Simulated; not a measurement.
# FeO: parallel and opposed starts, part 2 of 2

Wanted: the moments of FeO and the energy of each order that was tried.

Plane-wave spin-polarised DFT; first run at LDA with U = 5.85 eV on Fe d; each input names its own settings.

So far, largest site moment (μB): step 2 (order 1, typed as ferro ++) 3.47; step 3 (order 2, typed as antiferro q=(0,0,1/2) +−+−) 3.48.

**4. Order 3, typed as antiferro +−**

Level of this step: LDA with U = 5.85 eV on Fe d; plane-wave spin-polarised DFT, collinear, default PAW files, self-consistent single point.

The density is converged from the given moments; the state reached depends on that start.

The shells start from the occupation matrices of the lowest run so far, in the hope that the orders share one orbital state.

File input.yaml:

```yaml
crystal:
  lattice:
    - [2.682362, -1.52443, 0.0]
    - [2.682362, 1.52443, 0.0]
    - [-0.234311, 0.0, 5.269449]
  atoms:
    - { symbol: Fe, position: [0.0, 0.0, 0.0], spin: 4.0 }
    - { symbol: Fe, position: [0.0, 0.0, 0.5], spin: -4.0 }
    - { symbol: O, position: [0.664533, 0.664533, 0.255701] }
    - { symbol: O, position: [0.335467, 0.335467, 0.744299] }
magnetization:
  spin_polarized: true
kpoints:
  mp_grid: { grid: [8, 8, 4] }
hamiltonian:
  xc: lda
  hubbard:
    occupation_matrices:
      a0_more:
        matrix:
          - [0.9963, -0.0003, 0.0, 0.001, 0.0]
          - [-0.0003, 0.9959, 0.0, -0.001, 0.0]
          - [0.0, 0.0, 0.9958, 0.0, 0.0014]
          - [0.001, -0.001, 0.0, 0.9968, 0.0]
          - [0.0, 0.0, 0.0014, 0.0, 0.9971]
      a0_less:
        matrix:
          - [0.5216, 0.2888, 0.0, -0.3733, 0.0]
          - [0.2888, 0.2406, 0.0, -0.1965, 0.0]
          - [0.0, 0.0, 0.1, 0.0, -0.037]
          - [-0.3733, -0.1965, 0.0, 0.354, 0.0]
          - [0.0, 0.0, -0.037, 0.0, 0.0542]
      a1_more:
        matrix:
          - [0.9917, -0.0009, 0.0, -0.001, 0.0]
          - [-0.0009, 0.9953, 0.0, 0.0016, 0.0]
          - [0.0, 0.0, 0.9959, 0.0, -0.0015]
          - [-0.001, 0.0016, 0.0, 0.9967, 0.0]
          - [0.0, 0.0, -0.0015, 0.0, 0.997]
      a1_less:
        matrix:
          - [0.8917, 0.1506, 0.0, 0.2329, 0.0]
          - [0.1506, 0.1191, 0.0, 0.0024, 0.0]
          - [0.0, 0.0, 0.0757, 0.0, 0.0339]
          - [0.2329, 0.0024, 0.0, 0.1266, 0.0]
          - [0.0, 0.0, 0.0339, 0.0, 0.0628]
    sites:
      - { site: 0, l: d, u_eff: 5.85, starting_ns: [{ spin: up, occupation_matrix: a0_more }, { spin: down, occupation_matrix: a0_less }] }
      - { site: 1, l: d, u_eff: 5.85, starting_ns: [{ spin: up, occupation_matrix: a1_less }, { spin: down, occupation_matrix: a1_more }] }
scf:
  occupations: { method: fermi_dirac, width: 0.05 }
  lower_state_search: "off"
checkpoint:
  write: ground.run
  compress: false
  write_wavefunctions: false
  write_every: 100000
```

Command:

```
> dft run input.yaml --threads 2 --pin off --max-ram 5120MiB --backend cpu --events-out ev --progress --plain --runs-dir out
```

Numbers of over 12 decimals in the logs are rounded to 6 here.

What it wrote:

```text
[...]
Crystal: 4 atoms, lattice volume = 43.094 Å³
Basis set: ecut = 420 eV, 837 PW (Γ)
Bands: 32, of which v1, the nominal top of the filled ones, is band 22 counted from 1 (21 counted from 0)
Symmetry: 4 space group operations
[...]
k-points: 78 of 256
[...]
Starting moments: Σ|m| = 8 μB on 2 of 4 sites
[...]
Free energy (F): -9944.607036 eV
[...]
Internal energy: -9944.607036 eV  (E = F + TS)
E sigma→0 (E₀):  -9944.607036 eV
Fermi energy:    12.034975 eV
[...]
--- Specified on-site occupations, and those of the state reported ---
  electrons in the specified blocks: 12.5048 specified, 12.5075 found
[...]
Occupation matrices written to <dir>
[key lines of the parts left out:]
SCF converged after 15 iterations
Magnetization: 0.0000 μB (22.0000 up, 22.0000 down)
```

Elapsed: 6.8 s, on 2 threads of Arm Neoverse V2, shared host; peak memory 0.45 GiB; 13 s of CPU time.

Site moment by atom:

```
atom  site moment (μB)
 Fe1              3.47
 Fe2             -3.45
  O3              0.00
  O4              0.00
```

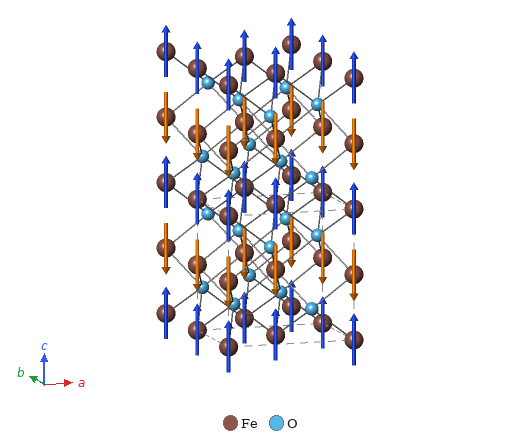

Site moment as arrows, the longest 3.47 μB. Up and down stand for the sign. Arrows give size and sign along the axis of quantisation, drawn up and down the page. The two directions have two colours. 1×2×2 conventional cells are drawn. Some periodic images of atoms are drawn too.

The run ends antiferromagnetic, with moments up to 3.47 μB.

**5. Order 4, typed as antiferro q=(1/2,1/2,0) +−+−**

A self-consistent run from these starting moments shows which magnetic state they lead to.

The shells start from the occupation matrices of the lowest run so far, in the hope that the orders share one orbital state.

The cell is doubled to 8 atoms to hold this order.

input.yaml, as its differences from that of step 4:

```diff
@@ -2,4 +2,4 @@
   lattice:
-    - [2.682362, -1.52443, 0.0]
-    - [2.682362, 1.52443, 0.0]
+    - [5.364724, -3.04886, 0.0]
+    - [5.364724, 0.0, 0.0]
     - [-0.234311, 0.0, 5.269449]
@@ -7,5 +7,9 @@
     - { symbol: Fe, position: [0.0, 0.0, 0.0], spin: 4.0 }
-    - { symbol: Fe, position: [0.0, 0.0, 0.5], spin: -4.0 }
-    - { symbol: O, position: [0.664533, 0.664533, 0.255701] }
-    - { symbol: O, position: [0.335467, 0.335467, 0.744299] }
+    - { symbol: Fe, position: [0.5, 0.0, 0.0], spin: -4.0 }
+    - { symbol: Fe, position: [0.0, 0.0, 0.5], spin: 4.0 }
+    - { symbol: Fe, position: [0.5, 0.0, 0.5], spin: -4.0 }
+    - { symbol: O, position: [0.0, 0.664533, 0.255701] }
+    - { symbol: O, position: [0.5, 0.664533, 0.255701] }
+    - { symbol: O, position: [0.0, 0.335467, 0.744299] }
+    - { symbol: O, position: [0.5, 0.335467, 0.744299] }
 magnetization:
@@ -13,3 +17,3 @@
 kpoints:
-  mp_grid: { grid: [8, 8, 4] }
+  mp_grid: { grid: [4, 8, 4] }
 hamiltonian:
@@ -48,3 +52,5 @@
       - { site: 0, l: d, u_eff: 5.85, starting_ns: [{ spin: up, occupation_matrix: a0_more }, { spin: down, occupation_matrix: a0_less }] }
-      - { site: 1, l: d, u_eff: 5.85, starting_ns: [{ spin: up, occupation_matrix: a1_less }, { spin: down, occupation_matrix: a1_more }] }
+      - { site: 1, l: d, u_eff: 5.85, starting_ns: [{ spin: up, occupation_matrix: a0_less }, { spin: down, occupation_matrix: a0_more }] }
+      - { site: 2, l: d, u_eff: 5.85, starting_ns: [{ spin: up, occupation_matrix: a1_more }, { spin: down, occupation_matrix: a1_less }] }
+      - { site: 3, l: d, u_eff: 5.85, starting_ns: [{ spin: up, occupation_matrix: a1_less }, { spin: down, occupation_matrix: a1_more }] }
 scf:
```

What it wrote:

```text
[...]
Free energy (F): -19889.197754 eV
[...]
Internal energy: -19889.197754 eV  (E = F + TS)
E sigma→0 (E₀):  -19889.197754 eV
Entropy (-TS):   -0.000000 eV (-0.000 meV/atom)
Fermi energy:    12.219611 eV
[...]
--- Specified on-site occupations, and those of the state reported ---
  electrons in the specified blocks: 25.0096 specified, 24.9966 found
[...]
Occupation matrices written to <dir>
[key lines of the parts left out:]
SCF converged after 39 iterations
Magnetization: 0.0000 μB (44.0000 up, 44.0000 down)
```

Wall time 25 s (2 threads); peak memory 0.64 GiB.

The run ends antiferromagnetic, with moments up to 3.47 μB, 2.04 meV an atom above the first run in free energy.

**6. Start 5: antiferro q=(1/2,1/2,1/2) +−+−**

The shells start from the occupation matrices of the lowest run so far, in the hope that the orders share one orbital state.

This order needs a doubled cell of 8 atoms.

This run holds the same structure in another cell (c 5.275 → 6.007 Å, α 92.5 → 66.0°, β 92.2 → 61.3°).

input.yaml, as its differences from that of step 5:

```diff
@@ -4,3 +4,3 @@
     - [5.364724, 0.0, 0.0]
-    - [-0.234311, 0.0, 5.269449]
+    - [2.448051, -1.52443, 5.269449]
   atoms:
@@ -8,8 +8,8 @@
     - { symbol: Fe, position: [0.5, 0.0, 0.0], spin: -4.0 }
-    - { symbol: Fe, position: [0.0, 0.0, 0.5], spin: 4.0 }
-    - { symbol: Fe, position: [0.5, 0.0, 0.5], spin: -4.0 }
-    - { symbol: O, position: [0.0, 0.664533, 0.255701] }
-    - { symbol: O, position: [0.5, 0.664533, 0.255701] }
-    - { symbol: O, position: [0.0, 0.335467, 0.744299] }
-    - { symbol: O, position: [0.5, 0.335467, 0.744299] }
+    - { symbol: Fe, position: [0.75, 0.0, 0.5], spin: 4.0 }
+    - { symbol: Fe, position: [0.25, 0.0, 0.5], spin: -4.0 }
+    - { symbol: O, position: [0.8721495, 0.664533, 0.255701] }
+    - { symbol: O, position: [0.3721495, 0.664533, 0.255701] }
+    - { symbol: O, position: [0.6278505, 0.335467, 0.744299] }
+    - { symbol: O, position: [0.1278505, 0.335467, 0.744299] }
 magnetization:
@@ -17,3 +17,3 @@
 kpoints:
-  mp_grid: { grid: [4, 8, 4] }
+  mp_grid: { grid: [8, 8, 8] }
 hamiltonian:
```

What it wrote:

```text
[...]
Crystal: 8 atoms, lattice volume = 86.189 Å³
Basis set: ecut = 420 eV, 1681 PW (Γ), FFT grids on a1−a2, a2, a3
Bands: 63, of which v1, the nominal top of the filled ones, is band 44 counted from 1 (43 counted from 0)
Symmetry: 2 space group operations
[...]
k-points: 150 of 512 (time reversal used)
[...]
Starting moments: Σ|m| = 16 μB on 4 of 8 sites
[...]
Free energy (F): -19889.119290 eV
[...]
Internal energy: -19889.119290 eV  (E = F + TS)
E sigma→0 (E₀):  -19889.119290 eV
Fermi energy:    12.155691 eV
[...]
--- Specified on-site occupations, and those of the state reported ---
  electrons in the specified blocks: 25.0096 specified, 24.9761 found
[...]
Occupation matrices written to <dir>
[key lines of the parts left out:]
SCF converged after 39 iterations
Magnetization: 0.0000 μB (44.0000 up, 44.0000 down)
```

Wall time 2.2 min (2 threads); peak memory 1.2 GiB.

The run ends antiferromagnetic, with moments up to 3.48 μB, 11.8 meV an atom above the first run in free energy.

**7. Energies of the orders**

Lowest of the starts tried; no proof of the ground state; «order kept» is no where a typed moment turned over or fell under 0.15 μB. Ranking, by row:

```
                   typed order        final state  order kept  energy over the lowest (meV an atom)  energy (meV a magnetic atom)  largest moment (μB)  net moment (μB a cell)  atoms
                      ferro ++  antiferromagnetic          no                                     0                             0                 3.47                       0      4
                  antiferro +-  antiferromagnetic         yes                                 0.001                         0.001                 3.47                       0      4
  antiferro q=(1/2,1/2,0) +-+-  antiferromagnetic         yes                                  2.04                          4.08                3.474                       0      8
    antiferro q=(0,0,1/2) +-+-  antiferromagnetic         yes                                 7.036                         14.07                3.484                       0      8
antiferro q=(1/2,1/2,1/2) +-+-  antiferromagnetic         yes                                 11.85                          23.7                 3.48                       0      8
```

**8. Outcome**

```json
{"lowest state found": "antiferromagnetic (typed ferro ++)", "largest site moment in that state": "3.47 μB", "net moment a cell in that state": "0 μB", "next state": "antiferromagnetic, 4.08 meV a magnetic atom higher"}
```

What this shows: Of the runs that finished, the antiferromagnetic state from the start «ferro ++» lies lowest, with moments up to 3.47 μB, 4.1 meV a magnetic atom below the next, another antiferromagnetic state. 1 of 5 starts lost or turned typed moments, so their energies belong to the state reached, not the one typed. The moments on Fe change by no more than 1 % between the orders, so they keep their size.

Caveats: The k meshes of the cells are not all equivalent, which blurs small differences. Only 4 distinct end states were reached, which is no proof of the ground state: further patterns and wavevectors are not in the ranking. The cell is a computed entry of a database, at its computed volume; whether it is the phase that this substance takes at low temperature was not checked, so the results belong to this structure alone.

[Logs and program files are shortened in this print: banners, set-up blocks, solver, clock and traceback lines can be left out without a mark of their own.]

[Logs are printed without paths, hosts, clocks, repeated set-up lines and the standing remarks that a program may print on its own settings, such as how far it seeks lower states.]

[Hosts, paths, dates, database ids (printed as entryN), source tags and the programs' standing remarks are cut or masked in the printed files.]

[Where a cell is said to come from a database of computed structures, the database is the Materials Project.]
